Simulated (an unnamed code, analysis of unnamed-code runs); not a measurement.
# ScOF (P2_1/c): the host for defect calculations

Aim: the runs on the perfect crystal ScOF (P2_1/c) that a defect calculation needs first.

Calculated with the unnamed code; plane-wave PAW DFT, PBEsol; single point of the host's primitive cell on a dense mesh, in the first sound run; inputs show where later runs differ.

## Step 1: The structure

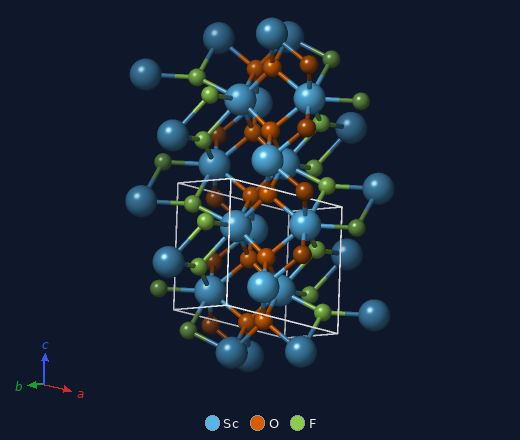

Start, viewed slightly off an axis; scandium blue, oxygen orange, fluorine green. 1×1×2 cells are drawn. Some periodic images of atoms are drawn too.

## Step 2: Primitive cell on a dense mesh

A dense mesh gives the host's converged energy, against which the supercell's sampling is tested.

The input, dense/input.yaml:

```yaml
crystal:
  lattice:
    - [5.1537628936, 0.0, -0.005580872]
    - [0.0, 5.1244897808, 0.0]
    - [-0.899249505, 0.0, 5.1352937698]
  atoms:
    - { symbol: Sc, position: [0.69172872, 0.472020584, 0.288034661] }
    - { symbol: Sc, position: [0.30827128, 0.972020584, 0.211965339] }
    - { symbol: Sc, position: [0.30827128, 0.527979416, 0.711965339] }
    - { symbol: Sc, position: [0.69172872, 0.027979416, 0.788034661] }
    - { symbol: O, position: [0.5437008799, 0.7462066387, 0.0119435432] }
    - { symbol: O, position: [0.4562991201, 0.2462066387, 0.4880564568] }
    - { symbol: O, position: [0.4562991201, 0.2537933613, 0.9880564568] }
    - { symbol: O, position: [0.5437008799, 0.7537933613, 0.5119435432] }
    - { symbol: F, position: [0.9427333576, 0.3272621715, 0.659059923] }
    - { symbol: F, position: [0.0572666424, 0.8272621715, 0.840940077] }
    - { symbol: F, position: [0.0572666424, 0.6727378285, 0.340940077] }
    - { symbol: F, position: [0.9427333576, 0.1727378285, 0.159059923] }
basis:
  ecutwfc: 420
  xc_grid: 2
hamiltonian:
  xc: pbesol
kpoints:
  mp_grid: { grid: [6, 6, 6] }
scf:
  occupations: { method: fermi_dirac, width: 0.01 }
  max_iter: 80
```

Command:

```bash
$ dft run input.yaml --threads 4 --pin off --max-ram 7536MiB --backend cpu --events-out ev --progress --plain --runs-dir out
```

Numbers of over 12 decimals in the logs are rounded to 6 here.

Output:

```text
Engine: dft, x86_64-unknown-linux-gnu
Pseudopotentials: kind: paw
Pseudopotential: Sc, paw, valence charge 11, recommended cutoff 420 eV (normal), Sc.paw
Pseudopotential: O, paw, valence charge 6, recommended cutoff 420 eV (normal), O.paw
Pseudopotential: F, paw, valence charge 7, recommended cutoff 420 eV (normal), F.paw
Functional definition: PBEsol
  exchange = pbesol_x
  correlation = pbesol_c
Crystal: 12 atoms, lattice volume = 135.599 Å³
Basis set: ecut = 420 eV, 2651 PW (Γ), exchange–correlation on 72×72×72 points (8 copies of the dense FFT grid, shifted against one another)
Bands: 60, of which v1, the nominal top of the filled ones, is band 48 counted from 1 (47 counted from 0)
Symmetry: 4 space group operations
Space group: P21/c (ITA 14), of the structure as read, at distance tolerance 5.1e-5 Å
k-points: 80 of 216
Non-local potential: Sc, projectors of the file, l = 0: 3, l = 1: 2, l = 2: 3, l = 3: 1
Non-local potential: O, projectors of the file, l = 0: 2, l = 1: 2, l = 2: 1
Non-local potential: F, projectors of the file, l = 0: 2, l = 1: 2, l = 2: 1
PAW form: soft (Blöchl's): semilocal exchange-correlation on the pseudo side does not see the compensation charge
PAW frozen core: Sc, regenerated for the run's functional, and the local potential with it (the file was generated under x = pbe(κ = 0.804, μ = 0.219515), c = pbe(β = 0.066725))
PAW frozen core: O, regenerated for the run's functional, and the local potential with it (the file was generated under x = pbe(κ = 0.804, μ = 0.219515), c = pbe(β = 0.066725))
PAW frozen core: F, regenerated for the run's functional, and the local potential with it (the file was generated under x = pbe(κ = 0.804, μ = 0.219515), c = pbe(β = 0.066725))
PAW one-centre angular grid: Sc, 590 points (default); XC on 64 Gauss nodes
PAW one-centre angular grid: O, 110 points (default); XC on 64 Gauss nodes
PAW one-centre angular grid: F, 110 points (default); XC on 64 Gauss nodes
Initial density: superposition of atomic densities (neutral atoms: chi_scale 0, normalization atom), corrected by the library's trained network
Initial wavefunctions: pseudopotential atomic-orbital guess
Functional: x = pbesol(κ = 0.804, μ = 0.123457), c = pbesol(β = 0.046)
SCF iter   1: F=—  HF=-13915.134202 eV  |F-HF|=—  |Δ(HF+E_count)|=         —  Δρ=1.70e-2  dr2=2.96e-1  ethr=1.77e-3  ⟨swp⟩=5.1  Hψ=17516  notcnv=0  defer=48
preconditioner: auto → Resta (q_TF=auto, 2.576 Å⁻¹)  ε∞=3.9  [insulator: Δε(μ)=4.356 eV  Ē_g=17.495 eV  σ=0.010 eV  W_gap=1.00  n_scr=36 (ndim 8)  ℏωp=29.9 eV  f_vac=0.063  D(μ)=0.00/eV (n_scr^D=0)  ε∞_Penn≈3.9]
SCF iter   2: F=—  HF=-13915.064862 eV  |F-HF|=—  |Δ(HF+E_count)|=   6.93e-2  Δρ=4.96e-3  dr2=2.24e-2  ethr=3.08e-4  ⟨swp⟩=2.1  Hψ=8236  notcnv=0  defer=490
SCF iter   3: F=—  HF=-13915.060344 eV  |F-HF|=—  |Δ(HF+E_count)|=   4.52e-3  Δρ=1.62e-3  dr2=2.86e-3  ethr=2.33e-5  ⟨swp⟩=2.7  Hψ=7137  notcnv=0  defer=250
automatic band count: iteration 3 solves 57 bands in place of 60: the levels show a gap, and the empty bands left out lie too high to hold charge; the band table lists the bands solved (type scf.n_extra_bands for more)
SCF iter   4: F=—  HF=-13915.060363 eV  |F-HF|=—  |Δ(HF+E_count)|=   1.90e-5  Δρ=7.20e-4  dr2=4.73e-4  ethr=2.98e-6  ⟨swp⟩=2.2  Hψ=8314  notcnv=0  defer=250
SCF iter   5: F=—  HF=-13915.060357 eV  |F-HF|=—  |Δ(HF+E_count)|=   6.51e-6  Δρ=1.99e-4  dr2=6.22e-5  ethr=4.93e-7  ⟨swp⟩=2.0  Hψ=6739  notcnv=0  defer=250
SCF iter   6: F=—  HF=-13915.060289 eV  |F-HF|=—  |Δ(HF+E_count)|=   6.75e-5  Δρ=4.09e-5  dr2=3.15e-6  ethr=6.48e-8  ⟨swp⟩=2.0  Hψ=6243  notcnv=0  defer=250
SCF iter   7: F=—  HF=-13915.060292 eV  |F-HF|=—  |Δ(HF+E_count)|=   2.85e-6  Δρ=1.06e-5  dr2=1.66e-7  ethr=3.28e-9  ⟨swp⟩=2.0  Hψ=7490  notcnv=0  defer=250
SCF iter   8: F=-13915.060292 eV  HF=-13915.060292 eV  |F-HF|=1.81e-8  |Δ(HF+E_count)|=   1.04e-7  Δρ=3.27e-6  dr2=1.74e-8  ethr=1.41e-10  ⟨swp⟩=2.0  Hψ=8720  notcnv=0
SCF 1 converged in 8 iterations: F = -13915.060292 eV  dr2 = 1.74e-8
  greatest PAW one-centre occupation: 0.998 electrons in one spin orbital (limit 2), on the Sc atom at site 3 (counted from 0), in its partial waves of l = 0
SCF converged after 8 iterations
Free energy (F): -13915.060292 eV
Harris-Foulkes:  -13915.060292 eV  (|F-HF|=1.81e-8)
Internal energy: -13915.060292 eV  (E = F + TS)
E sigma→0 (E₀):  -13915.060292 eV
Fermi energy:    9.713403 eV
--- Per-component energies (eV) ---
  E_band       = -705.688107
  E_kinetic    = 2583.804818
  E_local      = -6529.967391  (includes V_loc(G=0)·N_el)
  E_nonlocal   = 804.998512
  E_hartree    = 2301.968505
  E_xc         = -1029.556264
  E_vxc        = -1307.573914  (∫ρ·V_xc dr)
  E_paw        = -5106.822314  (= ΣΔE_a)
  E_vpaw       = -860.906975  (= ΣTr[D̂ρ^β])
  E_aug_tail   = 0.018126  (compensation charges beyond the density's cutoff)
  E_ewald      = -6940.331307
  E_core_change = 0.827022  (= ΣΔE_core)
  E_smearing   = -0.000000  (= −TS)
  E_closure    = -0.000000  (closes the sum)
  Σ components = -13915.060292   (vs F -13915.060292, Δ=0.00e0)
```

The job ended after 3.9 s (4 threads of Intel Xeon 6975P-C (Granite Rapids), shared host; peak memory 0.97 GiB).

## Step 3: Self-consistent run

This step: plane-wave PAW DFT, PBEsol; single point of the defect-free supercell, a test of its k-points (unnamed code).

System of this step: ScOF (P2_1/c). It takes space group P2_1/c (No. 14, monoclinic). The conventional cell has a = 5.154 Å, b = 5.124 Å, c = 5.213 Å, α = 90.00°, β = 99.99°, γ = 90.00°. Nearest to Sc lie 4 O at 2.06 to 2.12 Å and 3 F at 2.12 to 2.26 Å. O has 4 Sc at 2.06 to 2.12 Å nearest. Nearest to F lie 3 Sc at 2.12 to 2.26 Å. Farther neighbours and most contacts between anions are not listed.

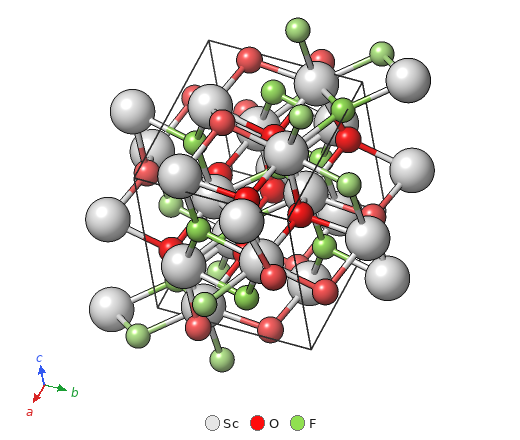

The cell of this step (scandium white, oxygen red, fluorine green). Some periodic images of atoms are drawn too.

The input, pristine.sampling/input.yaml:

```yaml
crystal:
  lattice:
    - [-0.899249505, 5.1244897808, 5.1352937698]
    - [4.2545133886, 0.0, 5.1297128978]
    - [5.1537628936, 5.1244897808, -0.005580872]
  atoms:
    - { symbol: Sc, position: [0.0341632625, 0.2538713985, 0.4378573216] }
    - { symbol: Sc, position: [0.5341632625, 0.7538713985, 0.9378573216] }
    - { symbol: Sc, position: [0.4378573216, 0.7741080175, 0.5341632625] }
    - { symbol: Sc, position: [0.9378573216, 0.2741080175, 0.0341632625] }
    - { symbol: Sc, position: [0.4658367375, 0.2461286015, 0.0621426784] }
    - { symbol: Sc, position: [0.9658367375, 0.7461286015, 0.5621426784] }
    - { symbol: Sc, position: [0.0621426784, 0.7258919825, 0.9658367375] }
    - { symbol: Sc, position: [0.5621426784, 0.2258919825, 0.4658367375] }
    - { symbol: O, position: [0.107224651, 0.9047188922, 0.6389819877] }
    - { symbol: O, position: [0.607224651, 0.4047188922, 0.1389819877] }
    - { symbol: O, position: [0.1389819877, 0.3490744691, 0.107224651] }
    - { symbol: O, position: [0.6389819877, 0.8490744691, 0.607224651] }
    - { symbol: O, position: [0.392775349, 0.5952811078, 0.8610180123] }
    - { symbol: O, position: [0.892775349, 0.0952811078, 0.3610180123] }
    - { symbol: O, position: [0.3610180123, 0.1509255309, 0.392775349] }
    - { symbol: O, position: [0.8610180123, 0.6509255309, 0.892775349] }
    - { symbol: F, position: [0.0217943684, 0.6372655545, 0.3054678031] }
    - { symbol: F, position: [0.5217943684, 0.1372655545, 0.8054678031] }
    - { symbol: F, position: [0.3054678031, 0.5354722739, 0.5217943684] }
    - { symbol: F, position: [0.8054678031, 0.0354722739, 0.0217943684] }
    - { symbol: F, position: [0.4782056316, 0.8627344455, 0.1945321969] }
    - { symbol: F, position: [0.9782056316, 0.3627344455, 0.6945321969] }
    - { symbol: F, position: [0.1945321969, 0.9645277261, 0.9782056316] }
    - { symbol: F, position: [0.6945321969, 0.4645277261, 0.4782056316] }
basis:
  ecutwfc: 420
  xc_grid: 2
hamiltonian:
  xc: pbesol
kpoints:
  mp_grid: { grid: [1, 1, 1] }
scf:
  occupations: { method: fermi_dirac, width: 0.01 }
  max_iter: 80
```

Output:

```text
[...]
Crystal: 24 atoms, lattice volume = 271.199 Å³
Basis set: ecut = 420 eV, 5315 PW (Γ), exchange–correlation on 100×90×100 points (8 copies of the dense FFT grid, shifted against one another)
Bands: 120, of which v1, the nominal top of the filled ones, is band 96 counted from 1 (95 counted from 0)
Symmetry: 8 space group operations
[...]
k-points: 1
[...]
SCF iter   1: F=—  HF=-27829.783114 eV  |F-HF|=—  |Δ(HF+E_count)|=         —  Δρ=1.59e-2  dr2=4.82e-1  ethr=1.77e-3  ⟨swp⟩=5.0  Hψ=439  notcnv=0  defer=5
[...]
SCF iter   7: F=-27829.659883 eV  HF=-27829.659882 eV  |F-HF|=6.90e-8  |Δ(HF+E_count)|=   2.67e-6  Δρ=9.17e-6  dr2=2.28e-7  ethr=1.41e-10  ⟨swp⟩=2.0  Hψ=306  notcnv=0
SCF 1 converged in 7 iterations: F = -27829.659883 eV  dr2 = 2.28e-7
[...]
SCF converged after 7 iterations
Free energy (F): -27829.659883 eV
[...]
Internal energy: -27829.659883 eV  (E = F + TS)
E sigma→0 (E₀):  -27829.659883 eV
Fermi energy:    9.701678 eV
[...]
```

It took 0.51 s on 4 threads; peak memory 0.59 GiB.

This step gave:

```
energy over dense mesh : 0.01920 eV/atom
```

## Step 4: Defect free supercell relaxed from its symmetric sites

This cell, the one that will hold the defects, is built from the relaxed host. Its coarser k-points can move the atoms a little, so it is relaxed from the symmetric sites, as the reference for the test of stability.

This step: plane-wave PAW DFT, PBEsol; relaxation of the defect-free supercell from its symmetric sites (unnamed code).

pristine.symmetric/input.yaml, as its differences from pristine.sampling/input.yaml of step 3:

```diff
@@ -40 +40,12 @@
   max_iter: 80
+output:
+  forces: true
+relax:
+  f_tol: 0.01
+  max_steps: 60
+  escape_saddle: false
+checkpoint:
+  write: "../pristine.symmetric.run"
+  compress: false
+  write_wavefunctions: false
+  write_every: 100000
```

Output:

```text
[... repeated set-up lines and file paths are left out, and long positions are rounded to six places ...]
[...]
Crystal: 24 atoms, lattice volume = 271.199 Å³
Basis set: ecut = 420 eV, 5315 PW (Γ), exchange–correlation on 100×90×100 points (8 copies of the dense FFT grid, shifted against one another)
Bands: 120, of which v1, the nominal top of the filled ones, is band 96 counted from 1 (95 counted from 0)
Symmetry: 8 space group operations
[...]
k-points: 1
[...]
SCF iter   1: F=—  HF=-27829.783114 eV  |F-HF|=—  |Δ(HF+E_count)|=         —  Δρ=1.59e-2  dr2=4.82e-1  ethr=1.77e-3  ⟨swp⟩=5.0  Hψ=439  notcnv=0  defer=5
[...]
SCF iter   7: F=-27829.659883 eV  HF=-27829.659882 eV  |F-HF|=7.80e-8  |Δ(HF+E_count)|=   2.67e-6  Δρ=8.70e-6  dr2=2.20e-7  ethr=1.30e-9  ⟨swp⟩=4.0  Hψ=353  notcnv=0
SCF 1 converged in 7 iterations: F = -27829.659883 eV  dr2 = 2.20e-7
[...]
relax step   1: F+E_penalty+E_count = -27829.65988254 eV  Δ(F+E_penalty+E_count) = +0.000e0 eV  max|allowed force component| = 1.806e-1 eV/Å  Δτ_max = 0.0000 Å  (7 SCF iters, dr2 threshold 2.50e-6 eV, accepted)
[... the SCF cycles and remarks between the steps are left out from here to the last step ...]
relax step   2: F+E_penalty+E_count = -27829.69031718 eV  Δ(F+E_penalty+E_count) = -3.043e-2 eV  max|allowed force component| = 9.395e-2 eV/Å  Δτ_max = 0.0305 Å  (6 SCF iters, dr2 threshold 2.04e-6 eV, accepted)
relax step   3: F+E_penalty+E_count = -27829.71983321 eV  Δ(F+E_penalty+E_count) = -2.952e-2 eV  max|allowed force component| = 9.681e-2 eV/Å  Δτ_max = 0.1189 Å  (7 SCF iters, dr2 threshold 5.52e-7 eV, accepted)
relax step   4: F+E_penalty+E_count = -27829.72588904 eV  Δ(F+E_penalty+E_count) = -6.056e-3 eV  max|allowed force component| = 2.661e-2 eV/Å  Δτ_max = 0.0270 Å  (5 SCF iters, dr2 threshold 2.53e-6 eV, accepted)
SCF iter   1: F=—  HF=-27829.727430 eV  |F-HF|=—  |Δ(HF+E_count)|=         —  Δρ=9.20e-4  dr2=1.01e-3  ethr=6.83e-6  ⟨swp⟩=3.0  Hψ=221  notcnv=0  defer=17
[...]
SCF iter   6: F=-27829.727057 eV  HF=-27829.727057 eV  |F-HF|=1.03e-8  |Δ(HF+E_count)|=   4.92e-8  Δρ=2.43e-6  dr2=1.41e-8  ethr=5.21e-11  ⟨swp⟩=4.0  Hψ=314  notcnv=0
SCF 5 converged in 6 iterations: F = -27829.727057 eV  dr2 = 1.41e-8
relax step   5: F+E_penalty+E_count = -27829.72705731 eV  Δ(F+E_penalty+E_count) = -1.168e-3 eV  max|allowed force component| = 7.185e-3 eV/Å  Δτ_max = 0.0057 Å  (6 SCF iters, accepted)
SCF converged after 6 iterations
Free energy (F): -27829.727057 eV
[...]
Internal energy: -27829.727057 eV  (E = F + TS)
E sigma→0 (E₀):  -27829.727057 eV
Fermi energy:    9.667485 eV
[...]
--- Forces (eV/Å), atoms counted from 1 ---
  atom   1  Sc     0.00372562     0.00108914    -0.00718511
  atom   2  Sc     0.00372562     0.00108914    -0.00718511
  atom   3  Sc    -0.00372562     0.00108914     0.00718511
  atom   4  Sc    -0.00372562     0.00108914     0.00718511
  atom   5  Sc    -0.00372562    -0.00108914     0.00718511
  atom   6  Sc    -0.00372562    -0.00108914     0.00718511
  atom   7  Sc     0.00372562    -0.00108914    -0.00718511
  atom   8  Sc     0.00372562    -0.00108914    -0.00718511
  atom   9  O      0.00515861    -0.00169990     0.00086063
  atom  10  O      0.00515861    -0.00169990     0.00086063
  atom  11  O     -0.00515861    -0.00169990    -0.00086063
  atom  12  O     -0.00515861    -0.00169990    -0.00086063
  atom  13  O     -0.00515861     0.00169990    -0.00086063
  atom  14  O     -0.00515861     0.00169990    -0.00086063
  atom  15  O      0.00515861     0.00169990     0.00086063
  atom  16  O      0.00515861     0.00169990     0.00086063
  atom  17  F     -0.00117211    -0.00101814     0.00076287
  atom  18  F     -0.00117211    -0.00101814     0.00076287
  atom  19  F      0.00117211    -0.00101814    -0.00076287
  atom  20  F      0.00117211    -0.00101814    -0.00076287
  atom  21  F      0.00117211     0.00101814    -0.00076287
  atom  22  F      0.00117211     0.00101814    -0.00076287
  atom  23  F     -0.00117211     0.00101814     0.00076287
  atom  24  F     -0.00117211     0.00101814     0.00076287
  max |Σ_I F_I| component: 1.95e-18 eV/Å
--- Relaxed structure (5 steps of the walk, 5 accepted, 0 SCFs on fresh bases) ---
  F+E_penalty+E_count = -27829.72705731 eV   max|allowed force component| = 7.185e-3 eV/Å
  atoms:
    - { symbol: Sc, position: [0.034358, 0.253228, 0.437072] }
    - { symbol: Sc, position: [0.534358, 0.753228, 0.937072] }
    - { symbol: Sc, position: [0.437072, 0.775342, 0.534358] }
    - { symbol: Sc, position: [0.937072, 0.275342, 0.034358] }
    - { symbol: Sc, position: [0.465642, 0.246772, 0.062928] }
    - { symbol: Sc, position: [0.965642, 0.746772, 0.562928] }
    - { symbol: Sc, position: [0.062928, 0.724658, 0.965642] }
    - { symbol: Sc, position: [0.562928, 0.224658, 0.465642] }
    - { symbol: O, position: [0.107435, 0.904940, 0.638599] }
    - { symbol: O, position: [0.607435, 0.404940, 0.138599] }
    - { symbol: O, position: [0.138599, 0.349025, 0.107435] }
    - { symbol: O, position: [0.638599, 0.849025, 0.607435] }
    - { symbol: O, position: [0.392565, 0.595060, 0.861401] }
    - { symbol: O, position: [0.892565, 0.095060, 0.361401] }
    - { symbol: O, position: [0.361401, 0.150975, 0.392565] }
    - { symbol: O, position: [0.861401, 0.650975, 0.892565] }
    - { symbol: F, position: [0.041138, 0.635983, 0.301742] }
    - { symbol: F, position: [0.541138, 0.135983, 0.801742] }
    - { symbol: F, position: [0.301742, 0.521137, 0.541138] }
    - { symbol: F, position: [0.801742, 0.021137, 0.041138] }
    - { symbol: F, position: [0.458862, 0.864017, 0.198258] }
    - { symbol: F, position: [0.958862, 0.364017, 0.698258] }
    - { symbol: F, position: [0.198258, 0.978863, 0.958862] }
    - { symbol: F, position: [0.698258, 0.478863, 0.458862] }
```

It took 2.2 s on 4 threads; peak memory 0.62 GiB; 6.9 s of CPU time.

Step by step:

| step | energy less that of the first step (eV) | largest force component (eV/Å) |
| --- | --- | --- |
| 1 | 0.0000 | 0.1806 |
| 2 | -0.0304 | 0.0939 |
| 3 | -0.0599 | 0.0968 |
| 4 | -0.0660 | 0.0266 |
| 5 | -0.0672 | 0.0072 |

Forces are held to the 8 operations that the run works with; a distortion that breaks them can't arise in this run.

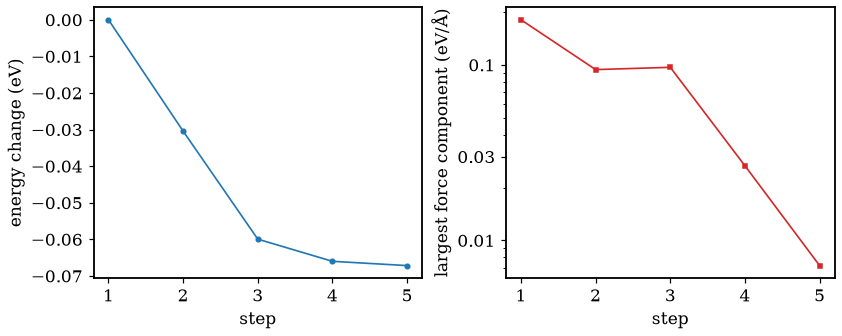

Energy and largest force along the relaxation.

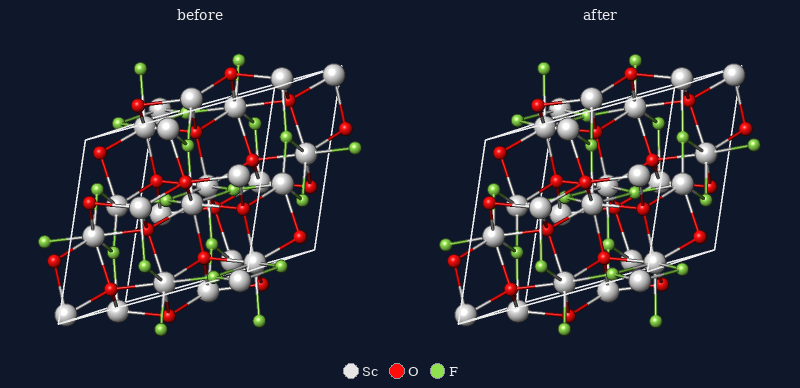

Before and after, at one scale.

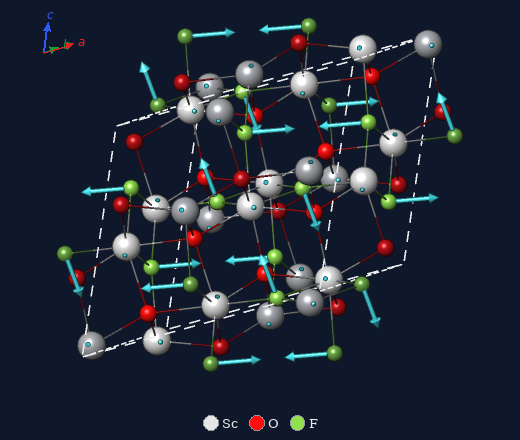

Displacements in the relaxation, exaggerated; the longest in the cell stands for 0.13 Å. Some periodic images of atoms are drawn too.

The atoms that moved most (Å):

```csv
atom,dx,dy,dz,length
F17,-0.042,0.080,0.093,0.130
F21,0.042,-0.080,-0.093,0.130
F22,0.042,-0.080,-0.093,0.130
F18,-0.042,0.080,0.093,0.130
F19,0.042,0.080,-0.093,0.130
F23,-0.042,-0.080,0.093,0.130
F24,-0.042,-0.080,0.093,0.130
F20,0.042,0.080,-0.093,0.130
```

The relaxed structure:

```
Sc O F
1.0
    -0.89925    5.12449    5.13529
     4.25451    0.00000    5.12971
     5.15376    5.12449   -0.00558
Sc O F
8 8 8
Cartesian
  3.2990 2.4158 1.4730
  7.5535 7.5403 6.6027
  5.6596 4.9781 6.2188
  0.5059 4.9781 6.2244
  0.9555 2.7087 3.6567
  5.2100 7.8331 8.7864
  8.0032 5.2709 4.0351
  2.8494 5.2709 4.0406
  7.0447 3.8230 5.1902
  1.8909 3.8230 5.1958
  1.9140 1.2608 2.5015
  6.1685 6.3853 7.6313
  6.6181 6.4259 5.0636
  1.4644 6.4259 5.0692
  2.3405 3.8637 2.6282
  6.5950 8.9882 7.7579
  4.2239 1.7571 3.4720
  4.2239 6.8816 3.4720
  4.7347 4.3193 4.2198
  -0.4190 4.3193 4.2254
  4.2851 3.3674 6.7874
  4.2851 8.4919 6.7874
  8.9280 5.9297 6.0340
  3.7743 5.9297 6.0396
```

The relaxation ends 2.8 meV an atom lower, with a largest force component of 0.0072 eV/Å.

[end of part 1 of 2]

[Logs are printed without paths, hosts, clocks, repeated set-up lines and the standing remarks that a program may print on its own settings, such as how far it seeks lower states.]

[Hosts, paths, dates, database ids (printed as entryN), source tags and the programs' standing remarks are cut or masked in the printed files.]

[Runs of the host that timed out are not shown.]

[For some hosts the program warned that the k-mesh of the response run may be too coarse for force constants and the static dielectric constant; such warnings are not always shown.]
